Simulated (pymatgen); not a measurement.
# VBiO₄ seen with X-rays and with neutrons

Dreyerite (VBiO₄) (space group I4₁/amd, No. 141), a = 7.303 Å and c = 6.584 Å. Both patterns were computed from this one structure by kinematic theory, for Co Kα₁ radiation (1.7890 Å) and neutrons of 2.0775 Å (nuclear scattering alone). The axis Q = 4π sin θ/λ doesn’t depend on the wavelength, so lines of the same planes stand at the same place.

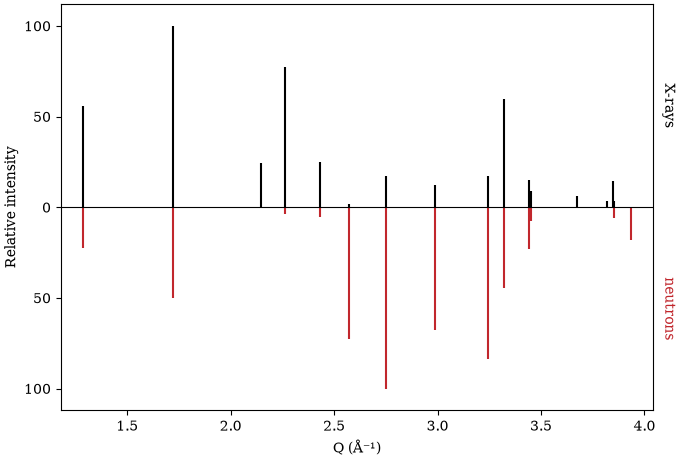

In the range that both cover, (200) (d = 3.651 Å) is the strongest line with X-rays and (301) (d = 2.283 Å) with neutrons. (301) goes from 17 % with X-rays to 100 % with neutrons. (112) goes from 78 % with X-rays to 4 % with neutrons. X-rays scatter from electrons, so Bi with 83 of them outweighs O with 8, and the atoms' scattering falls off towards high Q. Neutrons scatter from nuclei, without such a fall-off, and with scattering lengths that have nothing to do with the number of electrons: 8.5 fm for Bi, −0.4 fm for V and 5.8 fm for O. The negative sign of V means a phase opposite to that of the other nuclei. The X-ray pattern was computed with the atoms at rest, the neutron pattern with B factors of 1.0 to 1.7 Å². Both patterns are scaled to their strongest line in the range shown; lines under about 1 % are missing.

Run times and hardware (pymatgen, VBiO4), all on 1 thread of Arm Neoverse V1, shared host:

| run | wall time |
| --- | --- |
| X-ray powder pattern | 1.6 s |
| neutron powder pattern | 1.5 s |
